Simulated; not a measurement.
# H3O (doublet): inputs that go wrong at distance H1–H2 along a hydrogen transfer = 0.776 Å

3 inputs are run for H3O (doublet) as typed; the log has to tell whether the result can be used and what must change.

Program: an electronic-structure code, Gaussian basis. Level of theory: the settings change from run to run. These are calculated values, not measurements.

8 further runs of the same task are left out: 6 that didn't finish, 2 set aside as unsound or not needed.

## Step 1: What is computed

The geometry derives from fragments relaxed apart (PBE0/def2-TZVP) and kept rigid, so it is no stationary point. A hydrogen atom is moved between rigid fragments.

4 atoms, charge 0, spin multiplicity 2.

Atoms are counted from 1 here; the program's logs count them from 0.

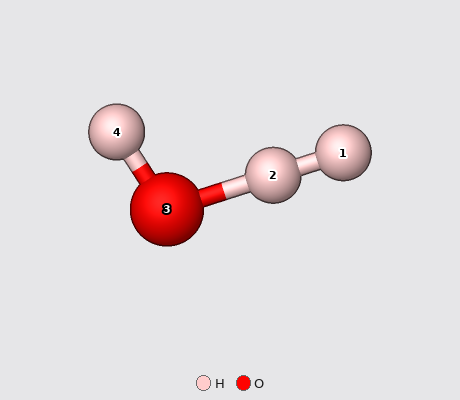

The structure; hydrogen pink, oxygen red; atoms are numbered from 1 in the order of the file.

Geometry (Å):

```xyz
4
charge 0, multiplicity 2
H    -1.7996    0.0498    0.0000
H    -1.0236    0.0498    0.0000
O     0.1524    0.0498    0.0000
H     0.4042   -0.8901    0.0000
```

## Step 2: Attempt 1

Contents of in.yaml:

```yaml
crystal:
  periodic: [false, false, false]
  atoms:
    - {symbol: H, position_ang: [-1.799608, 0.049803, 0.000000]}
    - {symbol: H, position_ang: [-1.023608, 0.049803, 0.000000]}
    - {symbol: O, position_ang: [0.152392, 0.049803, 0.000000]}
    - {symbol: H, position_ang: [0.404250, -0.890147, 0.000000]}
basis:
  gaussian: {orbitals: 6-31G}
magnetization: {spin_polarized: false, initial_magnetization: 1}
correlation: {method: sc_nevpt2, electrons: outside_noble_gas, active_space: {window: {electrons: 7, orbitals: 4}}}
accuracy: high
output: {forces: true}
```

Started as:

```bash
$ dft run in.yaml --threads 1 --pin off --events-out ev --progress --plain --max-ram 2393MiB
```

What it wrote:

```text
Functional definition: HF
  name "HF"
  cite "Fock, Z. Phys. 61, 126 (1930) doi:10.1007/BF01340294"
  parent pbe
  exchange = exact_x
  correlation = 0
283 factors; integrals over basis functions are off by at most 4.6e-9 eV
mean field evaluation 1: about -2078.0506 eV, gradient 2.4e1 eV
mean field evaluation 2: about -2078.0529 eV, gradient 2.4e1 eV
mean field evaluation 4: about -2079.6869 eV, gradient 1.7e0 eV
mean field evaluation 8: about -2079.7769 eV, gradient 1.6e-1 eV
mean field evaluation 16: about -2079.7773 eV, gradient 2.7e-8 eV
mean field evaluation 32: about -2079.7673 eV, gradient 3.0e-1 eV
mean field -2079.77734031 eV, -76.4304075326 hartree, gradient 2.7e-8 eV, S^2 0.750000; 6 other end points of the search recorded, 0 dependent functions left out
reference -2079.77734031 eV, -76.4304075326 hartree; 6, 5 occupied and 9, 10 virtual orbitals, 283 factors
state -2079.77734031 eV, -76.4304075326 hartree
state -2079.77734031 eV, -76.4304075326 hartree; corrected -2083.17027633 eV, -76.5550956315 hartree
WARN: 3 active orbitals are nearly empty or full. The corrections depend on them more than the energy does, and are more stable in an active space without them
the calculation of the forces begins
Error: an active orbital is full or empty, and SC-NEVPT2 has no forces then: leave it out of the active space
```

It took 0.12 s on 1 thread of AMD EPYC 9R45, shared host.

Diagnosis: The run stopped with an error. It says: «an active orbital is full or empty, and SC-NEVPT2 has no forces then: leave it out of the active space». Cure: drop the forces, or choose an active space whose orbitals are all partly filled.

## Step 3: Attempt 2

Contents of in.yaml:

```yaml
crystal:
  periodic: [false, false, false]
  atoms:
    - {symbol: H, position_ang: [-1.799608, 0.049803, 0.000000]}
    - {symbol: H, position_ang: [-1.023608, 0.049803, 0.000000]}
    - {symbol: O, position_ang: [0.152392, 0.049803, 0.000000]}
    - {symbol: H, position_ang: [0.404250, -0.890147, 0.000000]}
basis:
  gaussian: {orbitals: 6-31G}
magnetization: {spin_polarized: false, initial_magnetization: 1}
correlation: {method: sc_nevpt2, electrons: outside_noble_gas, active_space: {window: {electrons: 3, orbitals: 3}, states: [{multiplicity: 2, weights: [1, 1]}], root: 2}}
```

Launched as before.

What it wrote:

```text
Error: the active space averages no state 2, counted from zero
```

It took 0.03 s on 1 thread of AMD EPYC 9R45, shared host.

**Diagnosis.** The run was refused. The root asked for lies beyond the states averaged. Cure: average more states or name a lower root.

## Step 4: Attempt 3

Contents of in.yaml:

```yaml
crystal:
  periodic: [false, false, false]
  atoms:
    - {symbol: H, position_ang: [-0.973608, 0.049803, 0.050000]}
    - {symbol: H, position_ang: [-1.023608, 0.049803, 0.000000]}
    - {symbol: O, position_ang: [0.152392, 0.049803, 0.000000]}
    - {symbol: H, position_ang: [0.404250, -0.890147, 0.000000]}
basis:
  gaussian: {orbitals: 6-31G}
magnetization: {spin_polarized: false, initial_magnetization: 1}
correlation: {method: fic_mrcisd_q, electrons: outside_noble_gas, active_space: {window: {electrons: 9, orbitals: 7}, states: [{multiplicity: 2, weights: [1, 1, 1]}, {multiplicity: 4, weights: [1]}]}}
```

The command is unchanged.

What it wrote:

```text
Functional definition: HF
  name "HF"
  cite "Fock, Z. Phys. 61, 126 (1930) doi:10.1007/BF01340294"
  parent pbe
  exchange = exact_x
  correlation = 0
265 factors; integrals over basis functions are off by at most 2.2e-7 eV
mean field evaluation 1: about -1915.2990 eV, gradient 2.2e1 eV
mean field evaluation 2: about -1915.3116 eV, gradient 2.2e1 eV
mean field evaluation 4: about -1916.8434 eV, gradient 2.3e0 eV
mean field evaluation 8: about -1916.8637 eV, gradient 7.2e-2 eV
a density is far from that of the atoms, so the factors are made again for it
272 factors; integrals over basis functions are off by at most 8.8e-8 eV
mean field evaluation 16: about -1916.8638 eV, gradient 2.9e-6 eV
mean field -1916.86377934 eV, -70.4434445938 hartree, gradient 2.9e-6 eV, S^2 0.750000; 1 other end points of the search recorded, 0 dependent functions left out
reference -1916.86377934 eV, -70.4434445938 hartree; 6, 5 occupied and 9, 10 virtual orbitals, 272 factors
state -1917.55594816 eV, -70.4688813288 hartree
state -1913.74019653 eV, -70.3286550426 hartree
state -1910.82664584 eV, -70.2215840297 hartree
contracted CI cycle   1: correlation 0.00000000 eV, 0.0000000000 hartree, residual 1.56e1 eV
contracted CI cycle   2: correlation -2.40338415 eV, -0.0883227385 hartree, residual 3.37e0 eV
contracted CI cycle   3: correlation -2.53154632 eV, -0.0930326115 hartree, residual 7.65e-1 eV
contracted CI cycle   4: correlation -2.53862909 eV, -0.0932928982 hartree, residual 1.94e-1 eV
contracted CI cycle   5: correlation -2.53902950 eV, -0.0933076129 hartree, residual 3.89e-2 eV
contracted CI cycle   6: correlation -2.53904770 eV, -0.0933082818 hartree, residual 8.04e-3 eV
contracted CI cycle   7: correlation -2.53904840 eV, -0.0933083078 hartree, residual 1.40e-3 eV
contracted CI cycle   8: correlation -2.53904843 eV, -0.0933083086 hartree, residual 2.61e-4 eV
state -1917.55594816 eV, -70.4688813288 hartree; corrected -1920.17902818 eV, -70.5652777415 hartree
contracted CI cycle   1: correlation 0.00000000 eV, 0.0000000000 hartree, residual 1.49e1 eV
contracted CI cycle   2: correlation -2.21746266 eV, -0.0814902498 hartree, residual 3.00e0 eV
contracted CI cycle   3: correlation -2.32391787 eV, -0.0854024064 hartree, residual 6.84e-1 eV
contracted CI cycle   4: correlation -2.32991244 eV, -0.0856227031 hartree, residual 1.55e-1 eV
contracted CI cycle   5: correlation -2.33019744 eV, -0.0856331764 hartree, residual 3.06e-2 eV
contracted CI cycle   6: correlation -2.33020972 eV, -0.0856336276 hartree, residual 6.71e-3 eV
contracted CI cycle   7: correlation -2.33021034 eV, -0.0856336503 hartree, residual 1.63e-3 eV
contracted CI cycle   8: correlation -2.33021037 eV, -0.0856336516 hartree, residual 3.96e-4 eV
state -1913.74019653 eV, -70.3286550426 hartree; corrected -1916.14449748 eV, -70.4170114730 hartree
contracted CI cycle   1: correlation 0.00000000 eV, 0.0000000000 hartree, residual 1.46e1 eV
contracted CI cycle   2: correlation -2.08908735 eV, -0.0767725442 hartree, residual 2.67e0 eV
contracted CI cycle   3: correlation -2.16759970 eV, -0.0796578198 hartree, residual 6.22e-1 eV
contracted CI cycle   4: correlation -2.17262683 eV, -0.0798425634 hartree, residual 1.63e-1 eV
contracted CI cycle   5: correlation -2.17293250 eV, -0.0798537963 hartree, residual 3.85e-2 eV
contracted CI cycle   6: correlation -2.17295226 eV, -0.0798545226 hartree, residual 9.60e-3 eV
contracted CI cycle   7: correlation -2.17295336 eV, -0.0798545632 hartree, residual 2.18e-3 eV
contracted CI cycle   8: correlation -2.17295342 eV, -0.0798545655 hartree, residual 5.93e-4 eV
state -1910.82664584 eV, -70.2215840297 hartree; corrected -1913.05727119 eV, -70.3035579996 hartree
state -1909.80474382 eV, -70.1840298233 hartree
contracted CI cycle   1: correlation 0.00000000 eV, 0.0000000000 hartree, residual 1.43e1 eV
contracted CI cycle   2: correlation -2.02494562 eV, -0.0744153790 hartree, residual 2.32e0 eV
contracted CI cycle   3: correlation -2.08665026 eV, -0.0766829827 hartree, residual 4.83e-1 eV
contracted CI cycle   4: correlation -2.08953624 eV, -0.0767890406 hartree, residual 1.10e-1 eV
contracted CI cycle   5: correlation -2.08967174 eV, -0.0767940199 hartree, residual 2.08e-2 eV
contracted CI cycle   6: correlation -2.08967767 eV, -0.0767942379 hartree, residual 5.32e-3 eV
contracted CI cycle   7: correlation -2.08967813 eV, -0.0767942549 hartree, residual 1.55e-3 eV
contracted CI cycle   8: correlation -2.08967816 eV, -0.0767942561 hartree, residual 3.75e-4 eV
state -1909.80474382 eV, -70.1840298233 hartree; corrected -1911.94831165 eV, -70.2628044880 hartree
Total energy: -1915.33227713 eV, -70.3871629255 hartree
```

It took 2.7 s on 1 thread of AMD EPYC 9R45, shared host.

Diagnosis: The run converged, which proves nothing about the input. One atom lies on top of another. The shortest distance is 0.07 Å, against 0.78 Å in the geometry of step 1. Its energy belongs to another geometry. Cure: restore its position.

## Step 5: Summary

```csv
attempt,level,ended,cause,time
1,"NEVPT2(7,4)/6-31G",stopped by an error,"an active orbital is full or empty, and SC-NEVPT2 has no forces then: leave it out of the active space",0.12 s
2,"NEVPT2(3,3)/6-31G",refused,the root asked for lies beyond the states averaged,0.03 s
3,"MRCISD+Q(9,7)/6-31G",converged,one atom lies on top of another,2.7 s
```

1 stopped by an error, 1 refused, 1 converged. The input that converges on a wrong geometry or spin is the dangerous one: no error points at it, so geometry and ⟨S²⟩ have to be checked.
